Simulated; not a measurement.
**Run report: C, single-point calculation (part 1 of 2)**

C (slab, 26 atoms in the cell), computed with DFT PBE+D3(BJ), scalar-relativistic, plane waves, PAW, no spin polarisation.

The structure derives from an entry of the Crystallography Open Database. It belongs to a series of runs on one base structure; here: (1 0 2) slab cut from the bulk. Figures and captions count atoms from 1; the log counts them from 0 in places.

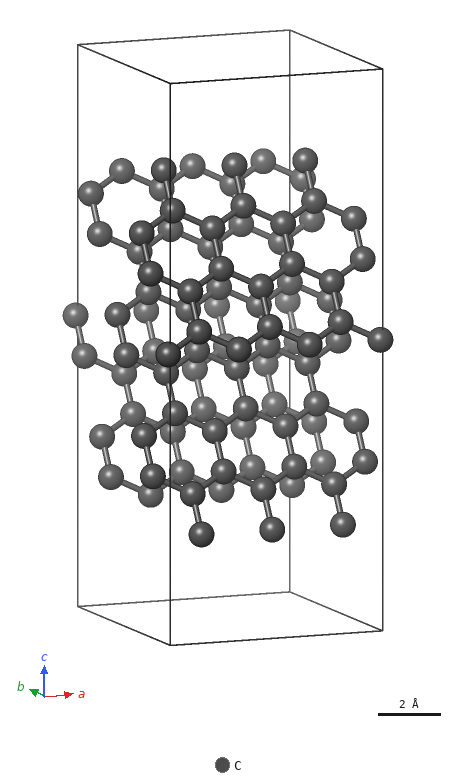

Figure 1. The input geometry (ball-and-stick view of the 3 × 1 repeat of the cell, with the vacuum cut short, seen slightly off an axis). An atom can appear more than once, as a periodic image.

The input:
```yaml
crystal:
  lattice:
    - [2.4649796647, 0.0, 0.0]
    - [0.0, 7.9771452972, 0.0]
    - [0.0, 0.0, 26.420567896]
  atoms:
    - { symbol: C, position: [0.5, 0.0459582621, 0.2838697499] }
    - { symbol: C, position: [0.5, 0.5937003801, 0.3066203025] }
    - { symbol: C, position: [0.5, 0.1414424731, 0.3293708599] }
    - { symbol: C, position: [0.0, 0.6414424731, 0.3293708599] }
    - { symbol: C, position: [0.0, 0.1891846159, 0.3521214078] }
    - { symbol: C, position: [0.0, 0.7369267338, 0.3748719604] }
    - { symbol: C, position: [0.0, 0.2846688268, 0.3976225179] }
    - { symbol: C, position: [0.5, 0.7846688268, 0.3976225179] }
    - { symbol: C, position: [0.5, 0.3324109697, 0.4203730657] }
    - { symbol: C, position: [0.5, 0.8801530876, 0.4431236184] }
    - { symbol: C, position: [0.5, 0.4278951806, 0.4658741758] }
    - { symbol: C, position: [0.0, 0.9278951806, 0.4658741758] }
    - { symbol: C, position: [0.0, 0.4756373234, 0.4886247237] }
    - { symbol: C, position: [0.0, 0.0233794413, 0.5113752763] }
    - { symbol: C, position: [0.0, 0.5711215344, 0.5341258337] }
    - { symbol: C, position: [0.5, 0.0711215344, 0.5341258337] }
    - { symbol: C, position: [0.5, 0.6188636772, 0.5568763816] }
    - { symbol: C, position: [0.5, 0.1666057951, 0.5796269343] }
    - { symbol: C, position: [0.5, 0.7143478881, 0.6023774917] }
    - { symbol: C, position: [0.0, 0.2143478881, 0.6023774917] }
    - { symbol: C, position: [0.0, 0.7620900309, 0.6251280396] }
    - { symbol: C, position: [0.0, 0.3098321489, 0.6478785922] }
    - { symbol: C, position: [0.0, 0.8575742419, 0.6706291496] }
    - { symbol: C, position: [0.5, 0.3575742419, 0.6706291496] }
    - { symbol: C, position: [0.5, 0.9053163847, 0.6933796975] }
    - { symbol: C, position: [0.5, 0.4530585026, 0.7161302501] }
basis:
  ecutwfc: 420
kpoints:
  mp_grid: { grid: [14, 5, 1] }
hamiltonian:
  xc: pbe
  dispersion: d3bj
scf:
  occupations: { method: gaussian, width: 0.1 }
output:
  forces: true
  stress: true
  eigenvalues: true
  write_density: true
  write_potential: true
  elf: true
  volumetric_format: npy
efield:
  axis: 3
  dipole_correction: true
  ramp_width: 0.04
```

Launched with:
```bash
dft run input.yaml --threads 4 --pin off --max-ram 10240MiB --backend cpu --events-out ev --progress --plain --runs-dir out
```

Log:
```
Engine: dft, x86_64-unknown-linux-gnu
Pseudopotentials: kind: paw
Pseudopotential: C, paw, valence charge 4, recommended cutoff 420 eV (normal), C.paw
Functional definition: PBE
  parameter kappa = 0.804
  parameter beta = 0.06672455060314922
  exchange = pbe_x(kappa = kappa, mu = beta*pi^2/3)
  correlation = pbe_c(beta = beta)
Crystal: 26 atoms, lattice volume = 519.521 Å³
Basis set: ecut = 420 eV, 10111 PW (Γ), exchange–correlation on 36×108×360 points (8 copies of the dense FFT grid, shifted against one another)
Bands: 78, of which v1, the nominal top of the filled ones, is band 52 counted from 1 (51 counted from 0)
Symmetry: 2 space group operations
k-points: 24 of 70 (time reversal used)
Non-local potential: C, projectors of the file, l = 0: 2, l = 1: 2, l = 2: 1
PAW form: soft (Blöchl's): semilocal exchange-correlation on the pseudo side does not see the compensation charge
PAW one-centre angular grid: C, 110 points (default); XC on 64 Gauss nodes
Initial density: superposition of atomic densities (neutral atoms: chi_scale 0, normalization atom), corrected by the library's trained network
Initial wavefunctions: pseudopotential atomic-orbital guess
Functional: x = pbe(κ = 0.804, μ = 0.2195149727645171), c = pbe(β = 0.06672455060314922)
SCF iter   1: F=—  HF=-6512.371962 eV  |F-HF|=—  |Δ(HF+E_count)|=         —  Δρ=2.74e-2  dr2=9.67e0  ethr=1.77e-3  p=0.000 e·Å  D=2.03e-8 V/Å  ΔV_dip=-0.00 eV  dr2_dipole=4.23e-7  V_vac-E_F(+/−)=7.72/7.72 eV  ⟨swp⟩=10.4  Hψ=11657  notcnv=0  defer=291
efield: sawtooth ramp at fractional position 0.9800 (placed from the atoms, in the widest stretch of the axis that holds none; the zero of the levels goes with the place), width 0.0400; the density the first Hamiltonian is built on has a dipole p = 0.000 e·Å; the dipole correction subtracts the counter field D = 2.03e-8 V/Å, which shifts the + side's vacuum level by -0.00 eV against the − side's; the planar-averaged density in the ramp window peaks in size at 2.4e-5 e/Å³
preconditioner: auto → LDOS  [insulator: Δε(μ)=0.314 eV  Ē_g=14.216 eV  σ=0.100 eV  W_gap=0.68  n_scr=72 (ndim 8)  ℏωp=16.6 eV  f_vac=0.493  D(μ)=5.73/eV (n_scr^D=28)  ε∞_Penn≈2.4  β→1.0]
SCF iter   2: F=—  HF=-6519.952588 eV  |F-HF|=—  |Δ(HF+E_count)|=    7.58e0  Δρ=7.20e-2  dr2=9.57e1  ethr=1.77e-3  p=0.000 e·Å  D=4.32e-5 V/Å  ΔV_dip=-0.00 eV  dr2_dipole=3.38e-5  V_vac-E_F(+/−)=6.65/6.65 eV  ⟨swp⟩=3.2  Hψ=4025  notcnv=0  defer=477  recentre
SCF iter   3: F=—  HF=-6511.722069 eV  |F-HF|=—  |Δ(HF+E_count)|=    8.23e0  Δρ=1.15e-2  dr2=9.41e-1  ethr=1.77e-3  p=0.000 e·Å  D=2.20e-5 V/Å  ΔV_dip=-0.00 eV  dr2_dipole=1.10e-4  V_vac-E_F(+/−)=7.25/7.25 eV  ⟨swp⟩=2.9  Hψ=3503  notcnv=0  defer=431
SCF iter   4: F=—  HF=-6511.683800 eV  |F-HF|=—  |Δ(HF+E_count)|=   3.83e-2  Δρ=5.24e-3  dr2=2.03e-1  ethr=9.05e-4  p=0.000 e·Å  D=2.97e-6 V/Å  ΔV_dip=-0.00 eV  dr2_dipole=8.12e-5  V_vac-E_F(+/−)=6.99/6.99 eV  ⟨swp⟩=3.1  Hψ=2640  notcnv=0  defer=417
SCF iter   5: F=—  HF=-6511.656434 eV  |F-HF|=—  |Δ(HF+E_count)|=   2.74e-2  Δρ=1.73e-3  dr2=4.02e-2  ethr=1.95e-4  p=0.000 e·Å  D=1.45e-6 V/Å  ΔV_dip=-0.00 eV  dr2_dipole=5.35e-5  V_vac-E_F(+/−)=6.98/6.98 eV  ⟨swp⟩=2.5  Hψ=2327  notcnv=0  defer=417
SCF iter   6: F=—  HF=-6511.653419 eV  |F-HF|=—  |Δ(HF+E_count)|=   3.02e-3  Δρ=1.25e-3  dr2=8.42e-3  ethr=3.86e-5  p=-0.000 e·Å  D=-6.63e-6 V/Å  ΔV_dip=0.00 eV  dr2_dipole=1.24e-6  V_vac-E_F(+/−)=6.94/6.93 eV  ⟨swp⟩=2.3  Hψ=1986  notcnv=0  defer=417
SCF iter   7: F=—  HF=-6511.653120 eV  |F-HF|=—  |Δ(HF+E_count)|=   2.99e-4  Δρ=4.16e-4  dr2=1.39e-3  ethr=8.10e-6  p=-0.000 e·Å  D=-3.22e-6 V/Å  ΔV_dip=0.00 eV  dr2_dipole=4.97e-7  V_vac-E_F(+/−)=6.90/6.90 eV  ⟨swp⟩=2.3  Hψ=2926  notcnv=0  defer=417
SCF iter   8: F=—  HF=-6511.654621 eV  |F-HF|=—  |Δ(HF+E_count)|=   1.50e-3  Δρ=2.25e-4  dr2=3.02e-4  ethr=1.33e-6  p=0.000 e·Å  D=1.07e-6 V/Å  ΔV_dip=-0.00 eV  dr2_dipole=7.91e-7  V_vac-E_F(+/−)=6.87/6.87 eV  ⟨swp⟩=2.1  Hψ=2393  notcnv=0  defer=417
SCF iter   9: F=—  HF=-6511.655222 eV  |F-HF|=—  |Δ(HF+E_count)|=   6.01e-4  Δρ=1.20e-4  dr2=1.27e-4  ethr=2.90e-7  p=0.000 e·Å  D=3.11e-6 V/Å  ΔV_dip=-0.00 eV  dr2_dipole=9.00e-9  V_vac-E_F(+/−)=6.86/6.86 eV  ⟨swp⟩=2.1  Hψ=2596  notcnv=0  defer=417
SCF iter  10: F=—  HF=-6511.655465 eV  |F-HF|=—  |Δ(HF+E_count)|=   2.43e-4  Δρ=1.11e-4  dr2=1.38e-4  ethr=1.22e-7  p=0.000 e·Å  D=4.66e-6 V/Å  ΔV_dip=-0.00 eV  dr2_dipole=2.65e-8  V_vac-E_F(+/−)=6.85/6.85 eV  ⟨swp⟩=2.0  Hψ=2149  notcnv=0  defer=417
SCF iter  11: F=—  HF=-6511.655484 eV  |F-HF|=—  |Δ(HF+E_count)|=   1.93e-5  Δρ=5.28e-5  dr2=2.71e-5  ethr=1.22e-7  p=0.000 e·Å  D=5.40e-6 V/Å  ΔV_dip=-0.00 eV  dr2_dipole=7.12e-8  V_vac-E_F(+/−)=6.85/6.85 eV  ⟨swp⟩=1.1  Hψ=1457  notcnv=0  defer=417
SCF iter  12: F=—  HF=-6511.655569 eV  |F-HF|=—  |Δ(HF+E_count)|=   8.47e-5  Δρ=2.71e-5  dr2=6.86e-6  ethr=2.61e-8  p=0.000 e·Å  D=5.16e-6 V/Å  ΔV_dip=-0.00 eV  dr2_dipole=3.11e-8  V_vac-E_F(+/−)=6.85/6.85 eV  ⟨swp⟩=2.2  Hψ=1836  notcnv=0  defer=417
SCF iter  13: F=—  HF=-6511.655571 eV  |F-HF|=—  |Δ(HF+E_count)|=   1.80e-6  Δρ=1.07e-5  dr2=1.05e-6  ethr=6.59e-9  p=0.000 e·Å  D=4.92e-6 V/Å  ΔV_dip=-0.00 eV  dr2_dipole=4.97e-8  V_vac-E_F(+/−)=6.85/6.85 eV  ⟨swp⟩=2.2  Hψ=2214  notcnv=0  defer=417
SCF iter  14: F=—  HF=-6511.655571 eV  |F-HF|=—  |Δ(HF+E_count)|=   6.33e-7  Δρ=6.40e-6  dr2=4.22e-7  ethr=1.01e-9  p=0.000 e·Å  D=4.03e-6 V/Å  ΔV_dip=-0.00 eV  dr2_dipole=3.34e-8  V_vac-E_F(+/−)=6.85/6.85 eV  ⟨swp⟩=2.4  Hψ=2454  notcnv=0  defer=417
SCF iter  15: F=—  HF=-6511.655571 eV  |F-HF|=—  |Δ(HF+E_count)|=   2.29e-7  Δρ=3.58e-6  dr2=1.35e-7  ethr=4.06e-10  p=0.000 e·Å  D=3.03e-6 V/Å  ΔV_dip=-0.00 eV  dr2_dipole=2.82e-8  V_vac-E_F(+/−)=6.85/6.85 eV  ⟨swp⟩=2.6  Hψ=2509  notcnv=0  defer=417
SCF iter  16: F=-6511.655572 eV  HF=-6511.655572 eV  |F-HF|=8.46e-8  |Δ(HF+E_count)|=   1.03e-7  Δρ=2.39e-6  dr2=5.10e-8  ethr=9.62e-11  p=0.000 e·Å  D=2.17e-6 V/Å  ΔV_dip=-0.00 eV  dr2_dipole=1.24e-8  V_vac-E_F(+/−)=6.85/6.85 eV  ⟨swp⟩=34.8  Hψ=19841  notcnv=0
SCF 1 converged in 16 iterations: F = -6511.655572 eV  dr2 = 5.10e-8
  greatest PAW one-centre occupation: 0.717 electrons in one spin orbital (limit 2), on the C atom at site 25 (counted from 0), in its partial waves of l = 0
```

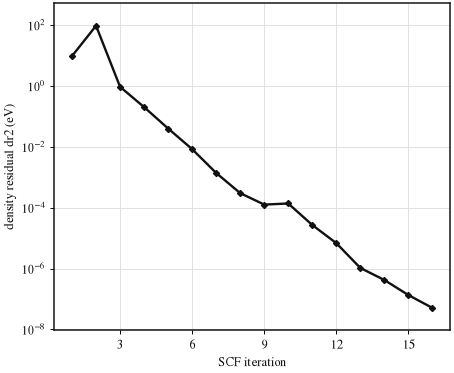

Figure 2. Convergence of the self-consistent field: density residual dr2 against the SCF iteration. The residual comes down, with one marked jump up, by a factor of about 10, at step 2.

```
WARN: The output density's exchange-correlation potential varies sharply where the density is thin. Do not read a vacuum level from v_tot or v_xc, or from such a field of the output density. On a cell that repeats whose density bears no net charge and no dipole along the vacuum's axis use v_es (v_loc + v_h of the components); under efield.dipole_correction with no amplitude use v_es + v_field, which holds any external_charges[].barrier, or the levels of the report's work_function block, which leave it out; under a non-zero efield.amplitude the vacuum is tilted and has no level; on a cell that repeats and bears such a dipole with no correction it is tilted too, and efield.dipole_correction with no amplitude gives each side of its ramp a level where efield: is served; in a cell that repeats whose density bears a net charge (total_charge, or a fill off its count) it is curved and has none; of a slab under crystal.periodic whose density bears no net charge use v_es, which has a level on each side, short of where the two are joined; of another it falls or rises all the way out and has none; of a slab beside external_charges read slab_vacuum_level instead, which it has where they leave it neutral. The grid or the basis barely resolves most such structure, and the values can differ between equally converged runs; as a rule a tighter scf.convergence.dr2_threshold does not remove it. Where the density itself ripples (under the LDA too) a higher basis.ecutwfc lessens it. The files hold the spikes' plane waves up to the density's cutoff. Files: v_tot_of_output_density and the like, and their columns of v_z.tsv (output.write_potential); v_xc_of_output_density and the like, and their columns of v_comp_z.tsv (output.write_potential_components). Measured: with its Gaussian average of σ = 0.25 Å subtracted twice, the exchange-correlation potential is over 0.1 eV at 260 of the grid points where the equally averaged density (valence and model cores) is under 1e-3 e/Å³, and 0.306 eV at the most among them, at an averaged density of 9.6e-4 e/Å³. The input density's (outcome.potential() and, of a run that writes arrays, v_tot and v_xc) is over 0.1 eV, so measured, at 288 points of its own thin density, 0.308 eV at the most. See output.write_potential in the manual, Limitations
SCF converged after 16 iterations
Free energy (F): -6511.655572 eV
Harris-Foulkes:  -6511.655572 eV  (|F-HF|=8.46e-8)
Internal energy: -6511.592455 eV  (E = F + TS)
E sigma→0 (E₀):  -6511.624013 eV
Entropy (-TS):   -0.063117 eV (-2.428 meV/atom)
Fermi energy:    -0.779572 eV
Dipole field:    D = -0.000091 V/Å  (p = -0.000261 e·Å, saw-weighted, corrected)
Work function:   Φ+ = 6.8509 eV   Φ− = 6.8485 eV
Levels:          The Fermi level and band energies are counted from a zero that moves with the ramp; work functions are not
--- Per-component energies (eV) ---
  E_band       = -970.234655
  E_kinetic    = 2323.166559
  E_local      = -71172.639699  (includes V_loc(G=0)·N_el)
  E_nonlocal   = 713.277585
  E_hartree    = 34432.608616
  E_xc         = -1235.771696
  E_vxc        = -1528.482477  (∫ρ·V_xc dr)
  E_paw        = -2578.148181  (= ΣΔE_a)
  E_vpaw       = -170.774350  (= ΣTr[D̂ρ^β])
  E_aug_tail   = 0.000179  (compensation charges beyond the density's cutoff)
  E_efield     = 0.000000  (sawtooth field / dipole correction)
  E_vefield    = 0.000000  (∫n·V_field dr)
  E_ewald      = 31009.432487
  E_disp       = -3.518303  (pairwise vdW)
  E_smearing   = -0.063117  (= −TS)
  E_closure    = -0.000000  (closes the sum)
  Σ components = -6511.655572   (vs F -6511.655572, Δ=0.00e0)
```

Timing: the PBE+D3(BJ) single point behind this (26 atoms in its input) took 24 s (wall time) on 4 threads of Intel Xeon 6975P-C (Granite Rapids), with a peak memory of 1.5 GiB. The host was shared, so the time is rough. The program was a development build.
